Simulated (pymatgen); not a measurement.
# BaF₂: X-ray and neutron lines compared

BaF₂, orthorhombic, space group Pnma (No. 62); a = 6.714 Å, b = 4.053 Å and c = 7.979 Å (computed by DFT). The two patterns below are simulations from the same structure, for Mo Kα radiation (0.7107 Å) and neutrons of 1 Å (without magnetic scattering). The axis d doesn’t depend on the wavelength, so lines of the same planes stand at the same place.

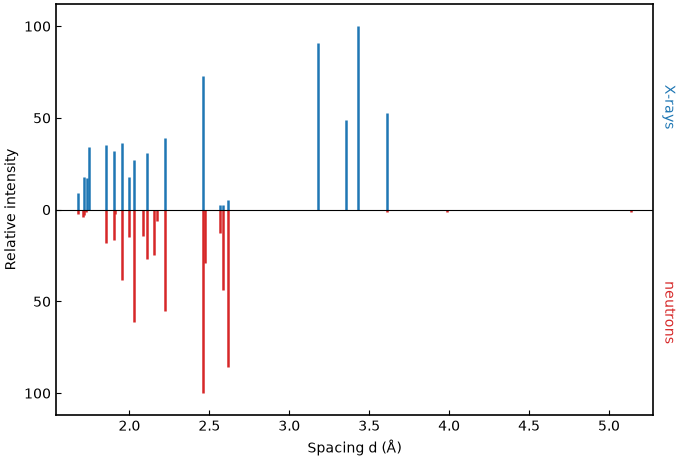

In the range that both cover, (102) (d = 3.429 Å) is the strongest line with X-rays and (211) (d = 2.459 Å) with neutrons. (112) goes from 5 % with X-rays to 86 % with neutrons. (011) goes from 53 % with X-rays to 1 % with neutrons. X-rays scatter from electrons, so Ba with 56 of them outweighs F with 9, and the atoms' scattering falls off towards small d. Neutrons scatter from nuclei, without such a fall-off, and with scattering lengths that have nothing to do with the number of electrons: 5.1 fm for Ba and 5.7 fm for F. The X-ray pattern was computed with the atoms at rest, the neutron pattern with B factors of 0.9 to 1.0 Å². Both patterns are scaled to their strongest line in the range shown; lines under about 2 % are missing. BaF₂ normally takes another structure (Fm3̄m).

Wall times of the underlying runs (pymatgen, BaF2), all on 1 thread of Arm Neoverse V2, shared host:

| run | wall time |
| --- | --- |
| X-ray powder pattern | 1.3 s |
| neutron powder pattern | 1.3 s |
